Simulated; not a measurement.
# Charge state −1 of Al_Si in SiC (P6_3mc), part 2 of 2

How does the lattice of SiC (P6_3mc) respond to Al_Si at charge −1, and which states lie at the filling edge? The model is a cell of 108 host atoms with 1 Si taken out and 1 Al put in.

Plane-wave PAW DFT, r2SCAN and HSE06; relaxation and single points of a defect supercell at fixed charge in a uniform background.

So far: The starting structure; Relaxing the atoms, r2SCAN.

In doubt: a hybrid run on one k-point, which bears on gaps, levels and energies.

## Step 3: Geometry, HSE06

Level of this step: plane-wave PAW DFT, HSE06; relaxation of all atoms of a supercell at fixed charge in a uniform background; PAW set soft_1.

A change of functional changes the forces, most of all where a carrier localises, so the structure is relaxed again under HSE06.

qm1.hrelax/input.yaml reads:

```yaml
crystal:
  checkpoint: "../qm1.relax.run"
  host: checkpoint
total_charge: -1
basis:
  ecutwfc: 420
  xc_grid: 2
hamiltonian:
  xc: hse06
  pseudopotentials: { kind: paw, paw: { folder: soft_1 } }
kpoints:
  mp_grid: { grid: [1, 1, 1], shift: [0.25, 0.25, 0.25] }
scf:
  occupations: { method: fixed }
  max_iter: 60
output:
  forces: true
  charged_corrections:
    epsilon: [7.09, 7.09, 7.35]
    static_epsilon: [10.43, 10.43, 10.95]
    defect_position: [0.666667, 0.666667, 0.499722]
relax:
  f_tol: 0.03
  max_steps: 40
  escape_saddle: false
checkpoint:
  write: "../qm1.hrelax.run"
  compress: false
  write_wavefunctions: true
  write_every: 100000
```

On the command line:

```bash
$ dft run input.yaml --threads 8 --pin off --max-ram 18841MiB --backend cpu --events-out ev --progress --plain --runs-dir out
```

Numbers of over 12 decimals in the logs are rounded to 6 here.

The log of the run:

```text
[...]
Warning: kpoints.mp_grid.shift: disabling space-group detection — at a shift other than 0 and half a step a hybrid functional's run that is held to the crystal's symmetry can end above its lowest state, and by default nothing tells of it, so the full k-mesh [...]
crystal.checkpoint: the structure is that of <dir>, a `relax` run, at its step 5: its result, under r2scan at a charge of -1 e; 108 atoms read, 0 with a starting moment; this deck's functional is hse06; no density is read with it (checkpoint.read); [...]
exact exchange: scf.exx.singularity resolves to wigner_seitz, which cuts the screened interaction at the faces of the exchange supercell's Wigner-Seitz cell, so that each pair interacts once, at the shortest of its separations (the periodic images that this [...]
[...]
davidson cushion auto → on  (no smearing: the cushion is to keep the highest requested band from converging to the state above it; pin scf.eigensolver.cushion to override)
Crystal: 108 atoms, lattice volume = 1116.095 Å³
Basis set: ecut = 420 eV, 21747 PW (Γ), exchange–correlation on 128×128×216 points (8 copies of the dense FFT grid, shifted against one another)
Bands: 324, of which v1, the nominal top of the filled ones, is band 216 counted from 1 (215 counted from 0)
Symmetry: 1 space group operations
k-points: 1
[...]
SCF iter   1: F=—  HF=-47880.248807 eV  |F-HF|=—  |Δ(HF+E_count)|=         —  Δρ=1.37e-1  dr2=2.58e2  ethr=1.00e-1  ⟨swp⟩=6.0  Hψ=1285  notcnv=0
[...]
SCF iter  14: F=-47801.334953 eV  HF=-47801.334953 eV  |F-HF|=5.56e-8  |Δ(HF+E_count)|=   1.19e-9  Δρ=1.28e-6  dr2=6.49e-8  ethr=4.14e-11  ⟨swp⟩=5.0  Hψ=1069  notcnv=0
SCF 1 converged in 14 iterations: F = -47801.334953 eV  dr2 = 6.49e-8
[...]
Exchange kernel: α = 0.2500, screened, ω = 0.2079 Å⁻¹, Wigner–Seitz truncation, v(0) = 889.3180 eV·Å³, q-mesh 1×1×1, nearest image of the exchange supercell L = 9.24 Å, pair-density grid 40×40×72, without the augmentation charges, whose exchange is taken in [...]
Frozen-core exchange: fock
[...]
SCF iter   7: F=-47836.025864 eV  HF=-47836.025887 eV  |F-HF|=2.28e-5  |Δ(HF+E_count)|=   9.49e-5  Δρ=5.02e-5  dr2=5.36e-5  ethr=8.02e-8  ⟨swp⟩=3.0  Hψ=771  notcnv=0
SCF 2 stopped early in 7 iterations: F = -47836.025864 eV  dr2 = 5.36e-5
  Residual-converged pass: ⟨swp⟩=4.0  Hψ=1015  notcnv=0  max |occ|·‖R‖ = 5.1e-6 eV (tolerance 6.7e-6 eV)  dr2=5.27e-5  dr2_onsite=4.20e-7  max |Δocc| = 0.0e0
hybrid outer 1: dexx = +1.415e-1 eV, tail = 1.15e-4 eV
SCF iter   1: F=—  HF=-47836.025113 eV  |F-HF|=—  |Δ(HF+E_count)|=         —  Δρ=1.89e-5  dr2=1.55e-5  ethr=1.33e-7  ⟨swp⟩=5.0  Hψ=791  notcnv=0
[...]
SCF iter   5: F=-47836.025111 eV  HF=-47836.025111 eV  |F-HF|=4.40e-9  |Δ(HF+E_count)|=   5.89e-8  Δρ=1.60e-6  dr2=1.92e-8  ethr=6.55e-11  ⟨swp⟩=7.0  Hψ=846  notcnv=0  defer=10
SCF 3 converged in 5 iterations: F = -47836.025111 eV  dr2 = 1.92e-8
[...]
hybrid outer 2: dexx = +8.115e-7 eV, tail = 4.16e-8 eV, Δε = 1.10e-3 eV (about 3.36e-5 eV left of the loop's levels), ΔF = 3.83e-3 eV/Å (tail 3.28e-4)
relax step   1: F+E_penalty+E_count = -47836.02511157 eV  Δ(F+E_penalty+E_count) = +0.000e0 eV  max|allowed force component| = 3.819e-2 eV/Å  Δτ_max = 0.0000 Å  (26 SCF iters, accepted)
[...]
SCF iter   9: F=-47836.025388 eV  HF=-47836.025388 eV  |F-HF|=3.29e-8  |Δ(HF+E_count)|=   2.61e-7  Δρ=2.29e-6  dr2=7.09e-8  ethr=1.55e-10  ⟨swp⟩=4.0  Hψ=888  notcnv=0
SCF 4 converged in 9 iterations: F = -47836.025388 eV  dr2 = 7.09e-8
[...]
hybrid outer 1: dexx = +3.540e-4 eV, tail = 2.09e-7 eV
SCF iter   1: F=—  HF=-47836.025385 eV  |F-HF|=—  |Δ(HF+E_count)|=         —  Δρ=2.83e-6  dr2=6.26e-8  ethr=2.41e-10  ⟨swp⟩=10.0  Hψ=834  notcnv=0
SCF iter   2: F=-47836.025385 eV  HF=-47836.025385 eV  |F-HF|=4.21e-8  |Δ(HF+E_count)|=   5.90e-9  Δρ=1.29e-6  dr2=4.85e-8  ethr=1.44e-11  ⟨swp⟩=5.0  Hψ=928  notcnv=0
SCF 5 converged in 2 iterations: F = -47836.025385 eV  dr2 = 4.85e-8
[...]
relax step   2: F+E_penalty+E_count = -47836.02538538 eV  Δ(F+E_penalty+E_count) = -2.738e-4 eV  max|allowed force component| = 1.272e-2 eV/Å  Δτ_max = 0.0020 Å  (11 SCF iters, accepted)
hybrid SCF converged: 2 outer / 11 inner (+0 warm-up), last move |dexx| = 5.98e-9 eV, tail = 9.85e-8 eV
Stability not checked: this state was not tested for a lower state beside it, because the functional holds exact exchange (a hybrid, or Hartree-Fock), whose exchange loop this test does not read (fock_operator; see scf.lower_state_search)
Free energy (F): -47836.025385 eV
[...]
Internal energy: -47836.025385 eV  (E = F + TS)
E sigma→0 (E₀):  -47836.025385 eV
Fermi energy:    8.711725 eV
[...]
--- Forces (eV/Å), atoms counted from 1 ---
  atom   1  Si    -0.00036885     0.00068026     0.00102040
  atom   2  Si    -0.00119034     0.00020906     0.00143869
  [... 2 atoms left out ...]
  atom   5  Si    -0.00138180     0.00184165    -0.00319636
  [... 23 atoms left out ...]
  atom  29  Si    -0.00052380    -0.00032723    -0.00210710
  [... 23 atoms left out ...]
  atom  53  Si    -0.00118071     0.00043558    -0.00219554
  [... 5 atoms left out ...]
  atom  59  C     -0.00031025    -0.01271574     0.00125402
  [... 3 atoms left out ...]
  atom  63  Si    -0.00002625     0.00078508     0.00358179
  [... 7 atoms left out ...]
  atom  71  C     -0.00950641     0.00452322     0.00193620
  [... 17 atoms left out ...]
  atom  89  Si    -0.00009669     0.00056636    -0.00236722
  [... 11 atoms left out ...]
  atom 101  Al     0.00066512     0.00062756    -0.00262138
  [... 2 atoms left out ...]
  atom 104  C     -0.00042285    -0.00010619    -0.00798448
  [... 2 atoms left out ...]
  atom 107  C      0.01023147     0.00508307     0.00100407
  [... 1 atom left out ...]
  max |Σ_I F_I| component: 6.66e-5 eV/Å
[...]
--- Band table (eV) ---
[...]
guard bands above this table: 30 of the run's 324 bands. The solve was not asked for them (output.publish_guard_bands: true or output.eigenvalues: true publishes all)
--- Relaxed structure (2 steps of the walk, 2 accepted, 0 SCFs on fresh bases) ---
  F+E_penalty+E_count = -47836.02538538 eV   max|allowed force component| = 1.272e-2 eV/Å
  atoms:
    - { symbol: Si, position: [0.111588, 0.221387, 0.832559] }
    - { symbol: Si, position: [0.221733, 0.111274, 0.333365] }
    [... 2 atoms left out ...]
    - { symbol: Si, position: [-0.000121, -0.001555, 0.500380] }
    [... 23 atoms left out ...]
    - { symbol: Si, position: [-3.536978396267987e-5, 0.668483, 0.500376] }
    [... 23 atoms left out ...]
    - { symbol: Si, position: [0.334601, 0.333162, 0.500382] }
    [... 5 atoms left out ...]
    - { symbol: C, position: [0.550700, 0.435022, 0.543338] }
    [... 3 atoms left out ...]
    - { symbol: Si, position: [0.554964, 0.777994, 0.665512] }
    [... 7 atoms left out ...]
    - { symbol: C, position: [0.550835, 0.782241, 0.543350] }
    [... 17 atoms left out ...]
    - { symbol: Si, position: [0.664572, 0.333084, 0.500377] }
    [... 11 atoms left out ...]
    - { symbol: Al, position: [0.666289, 0.666729, 0.499333] }
    [... 2 atoms left out ...]
    - { symbol: C, position: [0.666054, 0.666968, 0.368452] }
    [... 2 atoms left out ...]
    - { symbol: C, position: [0.898046, 0.782384, 0.543337] }
    [... 1 atom left out ...]
```

Elapsed: 6 min, on 8 threads of Arm Neoverse V2, shared host; peak memory 3.5 GiB; 46 min of CPU time.

No atom moved by 0.005 Å in the relaxation.

The largest force component ends at 0.0127 eV/Å, within the tolerance of 0.03 eV/Å. The energy fell by 0.00 eV.

Neighbours of Al101 at the end:

```csv
atom,distance (Å)
C71,1.963
C59,1.969
C107,1.969
C104,1.977
Si53,3.072
Si5,3.072
Si65,3.073
Si77,3.073
Si89,3.074
Si29,3.074
Si62,3.078
Si50,3.078
Si98,3.078
Si63,3.078
Si99,3.084
Si51,3.085
```

## Step 4: Levels and charges at this geometry

This run also reports how far each state near the gap is spread.

qm1.hybq/input.yaml reads:

```yaml
crystal:
  checkpoint: "../qm1.hrelax.run"
  host: checkpoint
total_charge: -1
basis:
  ecutwfc: 420
  xc_grid: 2
hamiltonian:
  xc: hse06
  pseudopotentials: { kind: paw, paw: { folder: soft_1 } }
kpoints:
  mp_grid: { grid: [1, 1, 1], shift: [0.25, 0.25, 0.25] }
scf:
  occupations: { method: fixed }
  max_iter: 60
output:
  forces: true
  charged_corrections:
    epsilon: [7.09, 7.09, 7.35]
    static_epsilon: [10.43, 10.43, 10.95]
    defect_position: [0.666667, 0.666667, 0.499722]
  eigenvalues: true
  eigenstates: { localisation: true }
  populations: true
checkpoint:
  read: "../qm1.hrelax.run"
  write: "../qm1.hybq.run"
  compress: false
  write_wavefunctions: false
  write_every: 100000
```

The log of the run:

```text
[...]
Crystal: 108 atoms, lattice volume = 1116.095 Å³
Basis set: ecut = 420 eV, 21747 PW (Γ), exchange–correlation on 128×128×216 points (8 copies of the dense FFT grid, shifted against one another)
Bands: 324, of which v1, the nominal top of the filled ones, is band 216 counted from 1 (215 counted from 0)
Symmetry: 1 space group operations
k-points: 1
[...]
Stability of the state it starts from, as read at its close in the unpolarized treatment: not read, because the functional holds exact exchange (a hybrid, or Hartree-Fock), whose exchange loop this test does not read (fock_operator)
[...]
Frozen-core exchange: fock
[...]
SCF iter   3: F=-47836.025385 eV  HF=-47836.025385 eV  |F-HF|=6.62e-10  |Δ(HF+E_count)|=   2.67e-8  Δρ=5.99e-7  dr2=1.88e-9  ethr=1.60e-12 (applied; sched 1.00e-12)  ⟨swp⟩=3.0  Hψ=1629  notcnv=0
SCF 1 converged in 3 iterations: F = -47836.025385 eV  dr2 = 1.88e-9
[...]
atom 101  Al     0.00067217     0.00062352    -0.00265353
[...]
atom 104  C     -0.00041243    -0.00011205    -0.00794472
[...]
atom 107  C      0.01020692     0.00505687     0.00101014
  [... 1 atom left out ...]
  max |Σ_I F_I| component: 3.36e-5 eV/Å
[...]
F Makov-Payne    = n/a  (the rows are of the electrons' constant alone; dft place-levels tells what screens the charge)
[...]
--- Band table (eV) ---
[...]
--- Löwdin populations: 108 sites ---
  site symbol       q [e]
     0     Si      2.9658
     1     Si      2.9661
[...]
4     Si      2.9664
[...]
28     Si      2.9672
[...]
52     Si      2.9664
[...]
58      C      5.0383
[...]
62     Si      2.9695
[...]
70      C      5.0386
  [... 17 atoms left out ...]
    88     Si      2.9673
  [... 11 atoms left out ...]
   100     Al      2.1331
  [... 2 atoms left out ...]
   103      C      5.0409
  [... 2 atoms left out ...]
   106      C      5.0382
  [... 1 atom left out ...]
  spilling = 0.009980 (of n_electrons = 432.000000)
[key lines of the parts left out:]
Free energy (F): -47836.025385 eV
Fermi energy:    8.711739 eV
```

Wall time 2.5 min (8 threads); peak memory 3.8 GiB; 19 min of CPU time.

The column dr2 measures how far the density is from self-consistency, as an energy; F and HF (Harris–Foulkes) agree once it is small.

From eigenstates.tsv, first k-point; energies on the run's zero. The participation number counts the atoms that a state is spread over, of 108; bands count from 0.

```csv
spin,band,energy (eV),occupation,participation,largest share on,share
both,210,8.192,2.00,65.1,C8,0.03
both,211,8.263,2.00,62.4,C107,0.05
both,212,8.388,2.00,70.8,C95,0.03
both,213,8.449,2.00,57.7,C107,0.06
both,214,8.611,2.00,32.1,C59,0.09
both,215,8.712,2.00,34.4,C71,0.11
both,216,12.257,0.00,84.4,Si76,0.02
both,217,12.275,0.00,91.9,Si4,0.02
both,218,12.575,0.00,90.7,Si75,0.02
both,219,12.599,0.00,82.6,Si3,0.02
both,220,12.829,0.00,102.1,Si18,0.01
```

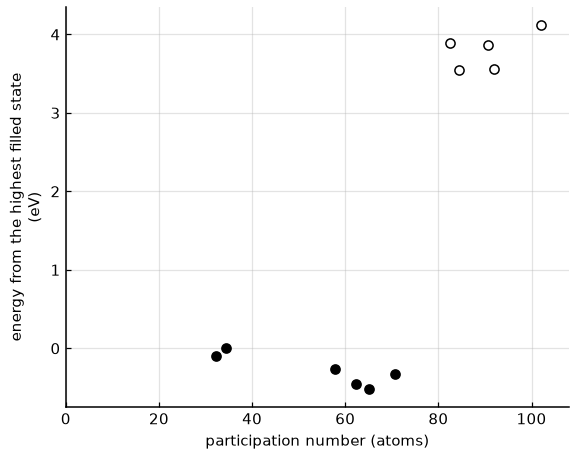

States next to the filling edge at the first k-point: energy against spread. Filled marks are occupied, open marks empty.

Under HSE06 at one point at (¼, ¼, ¼), the highest filled state is spread over 34 of 108 atoms, and the lowest empty one, 3.55 eV above it, is spread over 84 of 108 atoms.

Valence electrons by atom (Löwdin), nearest atoms first, with the excess over far atoms of the same element, which can also hold differences between inequivalent host sites (the log counts sites from 0):

```csv
atom,distance from the centre (Å),electrons,excess
Al101,0.01,2.133,-
C107,1.96,5.038,0.079
C71,1.96,5.039,0.080
C59,1.97,5.038,0.080
C104,1.98,5.041,0.082
Si29,3.07,2.967,-0.007
Si5,3.07,2.966,-0.008
Si89,3.07,2.967,-0.007
```

## Step 5: Summary of results

```json
{
 "charge": "−1",
 "total moment": "none, the run has no spin polarisation",
 "energy gained in the first finished relaxation of this state as set up": "4.29 eV, from the randomly displaced start",
 "largest displacement from the ideal sites (HSE06)": "0.09 Å, counted against the far atoms",
 "neighbours of Al101 (HSE06)": "C 1.96, C 1.97, C 1.97, C 1.98, Si 3.07, Si 3.07, Si 3.07, Si 3.07, Si 3.07, Si 3.07, Si 3.08, Si 3.08, Si 3.08, Si 3.08 Å",
 "move of Al101 off its site": "0.01 Å",
 "highest filled state at the first k-point": "spread over 34 of 108 atoms",
 "lowest empty state at the first k-point": "3.55 eV above it, spread over 84 of 108 atoms"
}
```

In words: At charge −1 the cell relaxes by 4.29 eV from its start (a figure that depends in part on that start) in its first finished relaxation; after the last one (HSE06) atoms stand up to 0.09 Å from the ideal sites; at the first k-point the highest filled state is spread over 34 of 108 atoms and the lowest empty one lies 3.55 eV above it. The energy fell by 4.289 eV from the randomly displaced start; against the sites as typed, C104 ends farthest off, by 0.09 Å, once the mean shift is taken out. Keep in mind: one k-point off the zone centre stands for the whole zone.

[Logs are printed without paths, hosts, clocks, repeated set-up lines and the standing remarks that a program may print on its own settings, such as how far it seeks lower states.]

[Hosts, paths, dates, database ids (printed as entryN), source tags and the programs' standing remarks are cut or masked in the printed files.]

[A defect's name tells the site on which it was built; relaxed atoms can leave that site.]

[For some hosts the program warned that the k-mesh of the response run may be too coarse for force constants and the static dielectric constant; such warnings are not shown here.]
